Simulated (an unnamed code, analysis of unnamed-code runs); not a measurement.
# The antisite Al_S in Al2ZnS4 (Fd-3m) at charge −1

Wanted: the geometry of Al_S at charge −1 in Al2ZnS4 (Fd-3m), and the states that it brings. We take a cell of 56 host atoms with 1 S taken out and 1 Al put in.

Calculated with the unnamed code; plane-wave PAW DFT, PBEsol; relaxation and single points of a defect supercell at fixed charge in a uniform background.

## Step 1: The starting structure

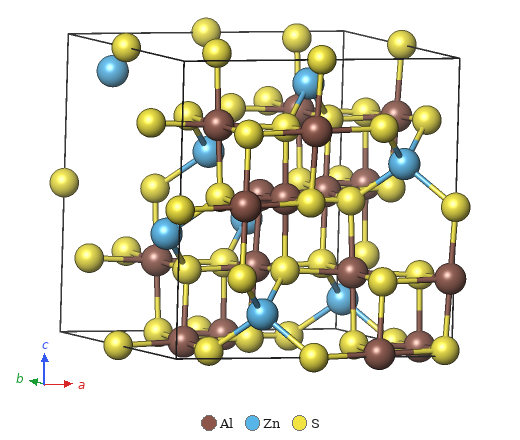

The starting structure, seen slightly off an axis (aluminium brown, zinc blue, sulfur yellow). Bonds to atoms that aren't drawn are left out. Some periodic images of atoms are drawn too.

The cell holds 56 atoms: 17 Al, 8 Zn and 31 S. Cell: a = 9.974 Å, b = 9.974 Å, c = 9.974 Å, α = 90.0°, β = 90.0°, γ = 90.0°. It derives from Al2ZnS4 (space group Fd-3m). Nearest the centre at fractional (0.384, 0.616, 0.616): Al26 at 0.00 Å, Zn18 at 2.32 Å, Al12 at 2.41 Å, Al1 at 2.41 Å, Al6 at 2.41 Å, S56 at 3.27 Å, S51 at 3.27 Å, S33 at 3.27 Å. The cell carries charge −1.

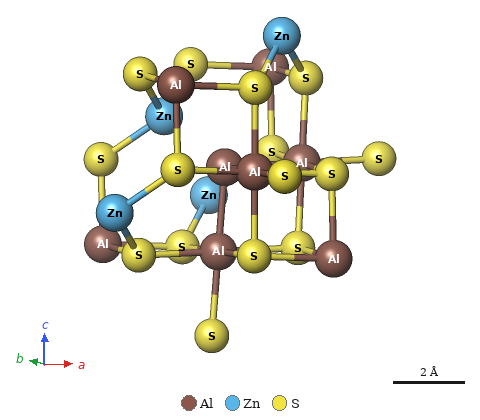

The atoms within 5 Å of the centre.

Screening for the image-charge correction: ε∞ = 6.54, ε0 = 11.03, from a response run on this crystal (DFPT, PBEsol) at that run's own cell.

The cell's shortest repeat is 10.0 Å.

## Step 2: Geometry, PBEsol

Each atom starts 0.05 Å or so off its site in a random direction: a symmetric start keeps its symmetry, and would miss off-centre moves and Jahn–Teller distortions. Forces are taken at the zone centre alone. The cell holds 1 electron more than the neutral one, with a uniform background that keeps it neutral on the whole.

Input file qm1.relax_smeared/input.yaml:

```yaml
crystal:
  lattice:
    - [9.97351626, 0.0, 0.0]
    - [0.0, 9.97351626, 0.0]
    - [0.0, 0.0, 9.97351626]
  atoms:
    - { symbol: Al, position: [0.375, 0.375, 0.625] }
    - { symbol: Al, position: [0.375, 0.875, 0.125] }
    - { symbol: Al, position: [0.875, 0.375, 0.125] }
    - { symbol: Al, position: [0.875, 0.875, 0.625] }
    - { symbol: Al, position: [0.375, 0.125, 0.875] }
    - { symbol: Al, position: [0.375, 0.625, 0.375] }
    - { symbol: Al, position: [0.875, 0.125, 0.375] }
    - { symbol: Al, position: [0.875, 0.625, 0.875] }
    - { symbol: Al, position: [0.125, 0.125, 0.625] }
    - { symbol: Al, position: [0.125, 0.625, 0.125] }
    - { symbol: Al, position: [0.625, 0.125, 0.125] }
    - { symbol: Al, position: [0.625, 0.625, 0.625] }
    - { symbol: Al, position: [0.125, 0.375, 0.875] }
    - { symbol: Al, position: [0.125, 0.875, 0.375] }
    - { symbol: Al, position: [0.625, 0.375, 0.375] }
    - { symbol: Al, position: [0.625, 0.875, 0.875] }
    - { symbol: Zn, position: [0.25, 0.25, 0.25] }
    - { symbol: Zn, position: [0.25, 0.75, 0.75] }
    - { symbol: Zn, position: [0.75, 0.25, 0.75] }
    - { symbol: Zn, position: [0.75, 0.75, 0.25] }
    - { symbol: Zn, position: [0.0, 0.0, 0.0] }
    - { symbol: Zn, position: [0.0, 0.5, 0.5] }
    - { symbol: Zn, position: [0.5, 0.0, 0.5] }
    - { symbol: Zn, position: [0.5, 0.5, 0.0] }
    - { symbol: S, position: [0.38407402, 0.11592598, 0.11592598] }
    - { symbol: Al, position: [0.38407402, 0.61592598, 0.61592598] }
    - { symbol: S, position: [0.88407402, 0.11592598, 0.61592598] }
    - { symbol: S, position: [0.88407402, 0.61592598, 0.11592598] }
    - { symbol: S, position: [0.36592598, 0.36592598, 0.86592598] }
    - { symbol: S, position: [0.36592598, 0.86592598, 0.36592598] }
    - { symbol: S, position: [0.86592598, 0.36592598, 0.36592598] }
    - { symbol: S, position: [0.86592598, 0.86592598, 0.86592598] }
    - { symbol: S, position: [0.38407402, 0.38407402, 0.38407402] }
    - { symbol: S, position: [0.38407402, 0.88407402, 0.88407402] }
    - { symbol: S, position: [0.88407402, 0.38407402, 0.88407402] }
    - { symbol: S, position: [0.88407402, 0.88407402, 0.38407402] }
    - { symbol: S, position: [0.36592598, 0.13407402, 0.63407402] }
    - { symbol: S, position: [0.36592598, 0.63407402, 0.13407402] }
    - { symbol: S, position: [0.86592598, 0.13407402, 0.13407402] }
    - { symbol: S, position: [0.86592598, 0.63407402, 0.63407402] }
    - { symbol: S, position: [0.13407402, 0.36592598, 0.63407402] }
    - { symbol: S, position: [0.13407402, 0.86592598, 0.13407402] }
    - { symbol: S, position: [0.63407402, 0.36592598, 0.13407402] }
    - { symbol: S, position: [0.63407402, 0.86592598, 0.63407402] }
    - { symbol: S, position: [0.13407402, 0.13407402, 0.86592598] }
    - { symbol: S, position: [0.13407402, 0.63407402, 0.36592598] }
    - { symbol: S, position: [0.63407402, 0.13407402, 0.36592598] }
    - { symbol: S, position: [0.63407402, 0.63407402, 0.86592598] }
    - { symbol: S, position: [0.11592598, 0.38407402, 0.11592598] }
    - { symbol: S, position: [0.11592598, 0.88407402, 0.61592598] }
    - { symbol: S, position: [0.61592598, 0.38407402, 0.61592598] }
    - { symbol: S, position: [0.61592598, 0.88407402, 0.11592598] }
    - { symbol: S, position: [0.11592598, 0.11592598, 0.38407402] }
    - { symbol: S, position: [0.11592598, 0.61592598, 0.88407402] }
    - { symbol: S, position: [0.61592598, 0.11592598, 0.88407402] }
    - { symbol: S, position: [0.61592598, 0.61592598, 0.38407402] }
  host:
    repeats: [1, 1, 1]
    atoms:
      - { symbol: Al, position: [0.375, 0.375, 0.625] }
      - { symbol: Al, position: [0.375, 0.875, 0.125] }
      # ... 54 more atoms of the perfect host
total_charge: -1
basis:
  ecutwfc: 420
  xc_grid: 2
hamiltonian:
  xc: pbesol
  pseudopotentials: { kind: paw, paw: { folder: soft_1 }, xc_functional: pbe }
kpoints:
  mp_grid: { grid: [1, 1, 1] }
scf:
  occupations: { method: fermi_dirac, width: 0.01 }
  max_iter: 100
output:
  forces: true
  charged_corrections:
    epsilon: 6.54
    static_epsilon: 11.03
    defect_position: [0.384074, 0.615926, 0.615926]
relax:
  f_tol: 0.01
  max_steps: 80
  random_displacement: { amplitude: 0.05, seed: 661 }
checkpoint:
  write: "../qm1.relax_smeared.run"
  compress: false
  write_wavefunctions: true
  write_every: 100000
```

Started as:

```console
dft run input.yaml --threads 4 --pin off --max-ram 7536MiB --backend cpu --events-out ev --progress --plain --runs-dir out
```

Numbers of over 12 decimals in the logs are rounded to 6 here.

Output:

```text
[... repeated set-up lines and file paths are left out, and long positions are rounded to six places ...]
Engine: dft, aarch64-unknown-linux-gnu
Pseudopotentials: kind: paw
Pseudopotential: Al, paw, valence charge 3, recommended cutoff 420 eV (normal), soft_1/Al.paw
Pseudopotential: Zn, paw, valence charge 12, recommended cutoff 420 eV (normal), soft_1/Zn.paw
Pseudopotential: S, paw, valence charge 6, recommended cutoff 420 eV (normal), soft_1/S.paw
Functional definition: PBEsol
  exchange = pbesol_x
  correlation = pbesol_c
Crystal: 56 atoms, lattice volume = 992.076 Å³
Basis set: ecut = 420 eV, 19381 PW (Γ), exchange–correlation on 144×144×144 points (8 copies of the dense FFT grid, shifted against one another)
Bands: 223, of which v1, the nominal top of the filled ones, is band 167 counted from 1 (166 counted from 0)
Symmetry: 1 space group operations
k-points: 1
Non-local potential: Al, projectors of the file, l = 0: 2, l = 1: 2, l = 2: 1
Non-local potential: Zn, projectors of the file, l = 0: 2, l = 1: 2, l = 2: 3, l = 3: 1
Non-local potential: S, projectors of the file, l = 0: 2, l = 1: 2, l = 2: 1
PAW form: soft (Blöchl's): semilocal exchange-correlation on the pseudo side does not see the compensation charge
PAW frozen core: Al, regenerated for the run's functional, and the local potential with it (the file was generated under x = pbe(κ = 0.804, μ = 0.219515), c = pbe(β = 0.066725))
PAW frozen core: Zn, regenerated for the run's functional, and the local potential with it (the file was generated under x = pbe(κ = 0.804, μ = 0.219515), c = pbe(β = 0.066725))
PAW frozen core: S, regenerated for the run's functional, and the local potential with it (the file was generated under x = pbe(κ = 0.804, μ = 0.219515), c = pbe(β = 0.066725))
PAW one-centre angular grid: Al, 110 points (default); XC on 64 Gauss nodes
PAW one-centre angular grid: Zn, 590 points (default); XC on 64 Gauss nodes
PAW one-centre angular grid: S, 110 points (default); XC on 64 Gauss nodes
Initial density: superposition of atomic densities (chi_scale 0.1, normalization cell, long waves kept (reshape's long-wave potential 0.24 eV rms))
Initial wavefunctions: pseudopotential atomic-orbital guess
Functional: x = pbesol(κ = 0.804, μ = 0.123457), c = pbesol(β = 0.046)
SCF iter   1: F=—  HF=-62646.170530 eV  |F-HF|=—  |Δ(HF+E_count)|=         —  Δρ=4.50e-2  dr2=2.85e1  ethr=3.10e-3  ⟨swp⟩=11.0  Hψ=1388  notcnv=0  defer=13
preconditioner: auto → Resta (q_TF=auto, 2.276 Å⁻¹)  ε∞=5.0  [insulator: Δε(μ)=0.042 eV  Ē_g=10.798 eV  σ=0.010 eV  W_gap=0.78  n_scr=202 (ndim 8)  ℏωp=21.5 eV  f_vac=0.000  D(μ)=39.37/eV (n_scr^D=340)  ε∞_Penn≈5.0]
SCF iter   2: F=—  HF=-62640.662200 eV  |F-HF|=—  |Δ(HF+E_count)|=    5.51e0  Δρ=2.20e-2  dr2=7.74e0  ethr=3.10e-3  ⟨swp⟩=3.0  Hψ=398  notcnv=0  defer=50
SCF iter   3: F=—  HF=-62639.655392 eV  |F-HF|=—  |Δ(HF+E_count)|=    1.01e0  Δρ=1.55e-2  dr2=3.69e0  ethr=2.32e-3  ⟨swp⟩=3.0  Hψ=402  notcnv=0  defer=50
SCF iter   4: F=—  HF=-62638.968342 eV  |F-HF|=—  |Δ(HF+E_count)|=   6.87e-1  Δρ=8.18e-3  dr2=1.42e0  ethr=1.10e-3  ⟨swp⟩=2.0  Hψ=381  notcnv=0  defer=50
SCF iter   5: F=—  HF=-62638.909624 eV  |F-HF|=—  |Δ(HF+E_count)|=   5.87e-2  Δρ=6.14e-3  dr2=8.52e-1  ethr=4.26e-4  ⟨swp⟩=2.0  Hψ=180  notcnv=0  defer=50
SCF iter   6: F=—  HF=-62638.857030 eV  |F-HF|=—  |Δ(HF+E_count)|=   5.26e-2  Δρ=3.85e-3  dr2=3.18e-1  ethr=2.55e-4  ⟨swp⟩=1.0  Hψ=257  notcnv=0  defer=50
SCF iter   7: F=—  HF=-62638.845920 eV  |F-HF|=—  |Δ(HF+E_count)|=   1.11e-2  Δρ=3.43e-3  dr2=2.59e-1  ethr=9.52e-5  ⟨swp⟩=2.0  Hψ=175  notcnv=0  defer=51
SCF iter   8: F=—  HF=-62638.850425 eV  |F-HF|=—  |Δ(HF+E_count)|=   4.51e-3  Δρ=4.17e-3  dr2=4.11e-1  ethr=7.77e-5  ⟨swp⟩=2.0  Hψ=173  notcnv=0  defer=51
SCF iter   9: F=—  HF=-62638.837115 eV  |F-HF|=—  |Δ(HF+E_count)|=   1.33e-2  Δρ=1.02e-3  dr2=2.57e-2  ethr=7.77e-5  ⟨swp⟩=1.0  Hψ=172  notcnv=0  defer=51
SCF iter  10: F=—  HF=-62638.836842 eV  |F-HF|=—  |Δ(HF+E_count)|=   2.73e-4  Δρ=6.54e-4  dr2=9.45e-3  ethr=7.69e-6  ⟨swp⟩=2.0  Hψ=173  notcnv=0  defer=51
SCF iter  11: F=—  HF=-62638.837385 eV  |F-HF|=—  |Δ(HF+E_count)|=   5.43e-4  Δρ=1.04e-3  dr2=2.61e-2  ethr=2.83e-6  ⟨swp⟩=2.0  Hψ=175  notcnv=0  defer=51  recentre
SCF iter  12: F=—  HF=-62638.836714 eV  |F-HF|=—  |Δ(HF+E_count)|=   6.72e-4  Δρ=2.34e-4  dr2=1.27e-3  ethr=2.83e-6  ⟨swp⟩=2.0  Hψ=174  notcnv=0  defer=51
SCF iter  13: F=—  HF=-62638.837770 eV  |F-HF|=—  |Δ(HF+E_count)|=   1.06e-3  Δρ=1.49e-4  dr2=5.08e-4  ethr=3.80e-7  ⟨swp⟩=2.0  Hψ=173  notcnv=0  defer=51
SCF iter  14: F=—  HF=-62638.837758 eV  |F-HF|=—  |Δ(HF+E_count)|=   1.20e-5  Δρ=3.82e-5  dr2=2.95e-5  ethr=1.52e-7  ⟨swp⟩=1.0  Hψ=172  notcnv=0  defer=51
SCF iter  15: F=—  HF=-62638.837755 eV  |F-HF|=—  |Δ(HF+E_count)|=   2.78e-6  Δρ=1.35e-5  dr2=3.73e-6  ethr=8.83e-9  ⟨swp⟩=2.0  Hψ=271  notcnv=0  defer=51
SCF iter  16: F=-62638.837755 eV  HF=-62638.837755 eV  |F-HF|=1.85e-7  |Δ(HF+E_count)|=   2.10e-7  Δρ=6.34e-6  dr2=2.85e-7  ethr=7.49e-10  ⟨swp⟩=4.0  Hψ=700  notcnv=0
SCF 1 converged in 16 iterations: F = -62638.837755 eV  dr2 = 2.85e-7
  greatest PAW one-centre occupation: 0.984 electrons in one spin orbital (limit 2), on the Zn atom at site 22 (counted from 0), in its partial waves of l = 2
relax step   1: F+E_penalty+E_count = -62638.83775476 eV  Δ(F+E_penalty+E_count) = +0.000e0 eV  max|allowed force component| = 1.843e0 eV/Å  Δτ_max = 0.0000 Å  (16 SCF iters, dr2 threshold 2.50e-6 eV, accepted)
[... the SCF cycles and remarks between the steps are left out from here to the last step ...]
relax step   2: F+E_penalty+E_count = -62640.08886430 eV  Δ(F+E_penalty+E_count) = -1.251e0 eV  max|allowed force component| = 7.566e-1 eV/Å  Δτ_max = 0.1620 Å  (10 SCF iters, dr2 threshold 1.00e-4 eV, accepted)
relax step   3: F+E_penalty+E_count = -62640.52483127 eV  Δ(F+E_penalty+E_count) = -4.360e-1 eV  max|allowed force component| = 2.909e-1 eV/Å  Δτ_max = 0.2000 Å  (7 SCF iters, dr2 threshold 3.58e-5 eV, accepted)
relax step   4: F+E_penalty+E_count = -62640.61519613 eV  Δ(F+E_penalty+E_count) = -9.036e-2 eV  max|allowed force component| = 2.141e-1 eV/Å  Δτ_max = 0.2000 Å  (6 SCF iters, dr2 threshold 1.25e-5 eV, accepted)
relax step   5: F+E_penalty+E_count = -62640.65080912 eV  Δ(F+E_penalty+E_count) = -3.561e-2 eV  max|allowed force component| = 2.182e-1 eV/Å  Δτ_max = 0.0453 Å  (6 SCF iters, dr2 threshold 6.78e-6 eV, accepted)
relax step   6: F+E_penalty+E_count = -62640.64898015 eV  Δ(F+E_penalty+E_count) = +1.829e-3 eV  max|allowed force component| = 3.488e-1 eV/Å  Δτ_max = 0.1790 Å  (6 SCF iters, dr2 threshold 2.58e-5 eV, rejected (line search))
relax step   7: F+E_penalty+E_count = -62640.67664997 eV  Δ(F+E_penalty+E_count) = -2.584e-2 eV  max|allowed force component| = 9.221e-2 eV/Å  Δτ_max = 0.0864 Å  (9 SCF iters, accepted)
relax step   8: F+E_penalty+E_count = -62640.69724824 eV  Δ(F+E_penalty+E_count) = -2.060e-2 eV  max|allowed force component| = 1.337e-1 eV/Å  Δτ_max = 0.0976 Å  (7 SCF iters, dr2 threshold 1.52e-6 eV, accepted)
relax step   9: F+E_penalty+E_count = -62640.72604153 eV  Δ(F+E_penalty+E_count) = -2.879e-2 eV  max|allowed force component| = 1.401e-1 eV/Å  Δτ_max = 0.1442 Å  (7 SCF iters, dr2 threshold 3.19e-6 eV, accepted)
relax step  10: F+E_penalty+E_count = -62640.76608165 eV  Δ(F+E_penalty+E_count) = -4.004e-2 eV  max|allowed force component| = 1.067e-1 eV/Å  Δτ_max = 0.1950 Å  (6 SCF iters, dr2 threshold 1.96e-5 eV, accepted)
relax step  11: F+E_penalty+E_count = -62640.79386566 eV  Δ(F+E_penalty+E_count) = -2.778e-2 eV  max|allowed force component| = 1.329e-1 eV/Å  Δτ_max = 0.1952 Å  (6 SCF iters, dr2 threshold 6.61e-6 eV, accepted)
relax step  12: F+E_penalty+E_count = -62640.80039227 eV  Δ(F+E_penalty+E_count) = -6.527e-3 eV  max|allowed force component| = 1.265e-1 eV/Å  Δτ_max = 0.1391 Å  (6 SCF iters, dr2 threshold 1.03e-5 eV, accepted)
relax step  13: F+E_penalty+E_count = -62640.66719663 eV  Δ(F+E_penalty+E_count) = +1.332e-1 eV  max|allowed force component| = 4.536e-1 eV/Å  Δτ_max = 0.1887 Å  (7 SCF iters, dr2 threshold 1.45e-5 eV, rejected (line search))
relax step  14: F+E_penalty+E_count = -62640.82274049 eV  Δ(F+E_penalty+E_count) = -2.235e-2 eV  max|allowed force component| = 9.060e-2 eV/Å  Δτ_max = 0.0642 Å  (9 SCF iters, accepted)
relax step  15: F+E_penalty+E_count = -62640.81507362 eV  Δ(F+E_penalty+E_count) = +7.667e-3 eV  max|allowed force component| = 1.447e-1 eV/Å  Δτ_max = 0.0613 Å  (6 SCF iters, dr2 threshold 4.21e-6 eV, rejected (line search))
relax step  16: F+E_penalty+E_count = -62640.82728335 eV  Δ(F+E_penalty+E_count) = -4.543e-3 eV  max|allowed force component| = 3.486e-2 eV/Å  Δτ_max = 0.0265 Å  (8 SCF iters, accepted)
relax step  17: F+E_penalty+E_count = -62640.82775550 eV  Δ(F+E_penalty+E_count) = -4.721e-4 eV  max|allowed force component| = 1.612e-2 eV/Å  Δτ_max = 0.0060 Å  (6 SCF iters, dr2 threshold 1.80e-7 eV, accepted)
relax step  18: F+E_penalty+E_count = -62640.82772701 eV  Δ(F+E_penalty+E_count) = +2.849e-5 eV  max|allowed force component| = 1.657e-2 eV/Å  Δτ_max = 0.0083 Å  (5 SCF iters, rejected (line search))
relax step  19: F+E_penalty+E_count = -62640.82775550 eV  Δ(F+E_penalty+E_count) = -3.289e-9 eV  max|allowed force component| = 1.614e-2 eV/Å  Δτ_max = 0.0000 Å  (6 SCF iters, accepted)
relax step  20: F+E_penalty+E_count = -62640.82772721 eV  Δ(F+E_penalty+E_count) = +2.829e-5 eV  max|allowed force component| = 1.657e-2 eV/Å  Δτ_max = 0.0083 Å  (5 SCF iters, rejected (line search))
SCF iter   1: F=—  HF=-62640.827000 eV  |F-HF|=—  |Δ(HF+E_count)|=         —  Δρ=1.26e-4  dr2=1.05e-4  ethr=2.69e-7  ⟨swp⟩=5.0  Hψ=622  notcnv=0  defer=49
SCF iter   2: F=—  HF=-62640.826989 eV  |F-HF|=—  |Δ(HF+E_count)|=   1.09e-5  Δρ=6.83e-5  dr2=2.81e-5  ethr=3.16e-8  ⟨swp⟩=2.0  Hψ=275  notcnv=0  defer=49
SCF iter   3: F=—  HF=-62640.827910 eV  |F-HF|=—  |Δ(HF+E_count)|=   9.21e-4  Δρ=3.14e-5  dr2=5.54e-6  ethr=8.42e-9  ⟨swp⟩=2.0  Hψ=310  notcnv=0  defer=49
SCF iter   4: F=—  HF=-62640.827907 eV  |F-HF|=—  |Δ(HF+E_count)|=   2.50e-6  Δρ=7.67e-6  dr2=5.02e-7  ethr=1.66e-9  ⟨swp⟩=2.0  Hψ=309  notcnv=0  defer=49
SCF iter   5: F=-62640.827907 eV  HF=-62640.827907 eV  |F-HF|=1.24e-8  |Δ(HF+E_count)|=   6.51e-8  Δρ=1.66e-6  dr2=2.94e-8  ethr=2.99e-11  ⟨swp⟩=5.0  Hψ=826  notcnv=0
SCF 21 converged in 5 iterations: F = -62640.827907 eV  dr2 = 2.94e-8
relax step  21: F+E_penalty+E_count = -62640.82790707 eV  Δ(F+E_penalty+E_count) = -1.516e-4 eV  max|allowed force component| = 7.718e-3 eV/Å  Δτ_max = 0.0040 Å  (5 SCF iters, accepted)
NSCF: frozen V_eff on 1 k-points
the band table was solved once a step of the walk had ended and its energy, with any forces and stress, was formed, with the checks that follow a solve (1122 applications of the Hamiltonian). They found nothing against the state; [...]
SCF converged after 5 iterations
Free energy (F): -62640.827907 eV
Harris-Foulkes:  -62640.827907 eV  (|F-HF|=1.24e-8)
Internal energy: -62640.827907 eV  (E = F + TS)
E sigma→0 (E₀):  -62640.827907 eV
Fermi energy:    8.351662 eV
--- Per-component energies (eV) ---
  E_band       = 313.875167
  E_kinetic    = 4936.709945
  E_local      = -22384.390793  (includes V_loc(G=0)·N_el)
  E_nonlocal   = 7801.305624
  E_hartree    = 8601.425318
  E_xc         = -4031.385750
  E_vxc        = -3529.806186  (∫ρ·V_xc dr)
  E_paw        = -41002.275151  (= ΣΔE_a)
  E_vpaw       = -3712.797467  (= ΣTr[D̂ρ^β])
  E_aug_tail   = -0.002009  (compensation charges beyond the density's cutoff)
  E_ewald      = -16570.839733
  E_core_change = 8.624641  (= ΣΔE_core)
  E_smearing   = -0.000000  (= −TS)
  E_closure    = 0.000000  (closes the sum)
  E_deformation_potential = -13.398293  (in the stress; not in F)
  Σ components = -62640.827907   (vs F -62640.827907, Δ=0.00e0)
--- Forces (eV/Å), atoms counted from 1 ---
  atom   1  Al     0.00067569     0.00174263    -0.00023735
  atom   2  Al    -0.00078313     0.00106010     0.00209399
  [... 3 atoms left out ...]
  atom   6  Al    -0.00112481     0.00140435     0.00187832
  [... 5 atoms left out ...]
  atom  12  Al    -0.00039993     0.00028580     0.00415228
  [... 5 atoms left out ...]
  atom  18  Zn    -0.00279805     0.00382220     0.00350779
  [... 7 atoms left out ...]
  atom  26  Al     0.00050877    -0.00771802    -0.00289349
  [... 6 atoms left out ...]
  atom  33  S      0.00160330     0.00058547     0.00026714
  [... 10 atoms left out ...]
  atom  44  S      0.00105990     0.00260736    -0.00214486
  [... 3 atoms left out ...]
  atom  48  S      0.00064225    -0.00049071    -0.00030134
  [... 2 atoms left out ...]
  atom  51  S     -0.00051557     0.00018655    -0.00149336
  [... 4 atoms left out ...]
  atom  56  S     -0.00081366     0.00047250     0.00078425
  max |Σ_I F_I| component: 1.31e-5 eV/Å
--- Charged-cell corrections in eV (Makov–Payne, q = -1.000 e, ε = 11.030) ---
  F (periodic)     = -62640.827907  (uncorrected; the corrections below are reported, never added to it)
  E_corr1          = +0.185696  (monopole, q²α_M/2εL)
  F Makov-Payne    = -62640.642211  (F + E_corr1; no measured alignment; for a localised charge, not one spread in a band: unchecked)
  no potential alignment in this run, which stands beside a crystal: run the host's input off dft write-host-input, and read the two finished runs by dft place-levels (neither reads a slab, a wire or a sheet, whose cell leaves a vacuum)
--- Band table (eV) ---
  k-point 0: bands = ["-7.7372", "-7.0318", "-7.0037", "-6.9430", [... 215 left out ...] "13.4140", "13.4556", "13.4787", "13.5010"]
--- Relaxed structure (21 steps of the walk, 16 accepted, 0 SCFs on fresh bases) ---
  F+E_penalty+E_count = -62640.82790707 eV   max|allowed force component| = 7.718e-3 eV/Å
  atoms:
    - { symbol: Al, position: [0.373369, 0.351679, 0.626657] }
    - { symbol: Al, position: [0.377768, 0.877253, 0.137748] }
    [... 3 atoms left out ...]
    - { symbol: Al, position: [0.373971, 0.595920, 0.362109] }
    [... 5 atoms left out ...]
    - { symbol: Al, position: [0.637939, 0.596069, 0.625839] }
    [... 5 atoms left out ...]
    - { symbol: Zn, position: [0.254668, 0.760429, 0.745331] }
    [... 7 atoms left out ...]
    - { symbol: Al, position: [0.425392, 0.723641, 0.574692] }
    [... 6 atoms left out ...]
    - { symbol: S, position: [0.385426, 0.364796, 0.389781] }
    [... 10 atoms left out ...]
    - { symbol: S, position: [0.617890, 0.878558, 0.635146] }
    [... 3 atoms left out ...]
    - { symbol: S, position: [0.634282, 0.634851, 0.872054] }
    [... 2 atoms left out ...]
    - { symbol: S, position: [0.610232, 0.364931, 0.614569] }
    [... 4 atoms left out ...]
    - { symbol: S, position: [0.627518, 0.606106, 0.372379] }
```

Run time: 1.7 min. Hardware: 4 threads of Arm Neoverse V1, shared host; peak memory 1.1 GiB; 6.4 min of CPU time.

(Continued in part 2 of 2.)

[Logs are printed without paths, hosts, clocks, repeated set-up lines and the standing remarks that a program may print on its own settings, such as how far it seeks lower states.]

[Hosts, paths, dates, database ids (printed as entryN), source tags and the programs' standing remarks are cut or masked in the printed files.]

[A defect's name tells the site on which it was built; relaxed atoms can leave that site.]

[For some hosts the program warned that the k-mesh of the response run may be too coarse for force constants and the static dielectric constant; such warnings are not shown here.]
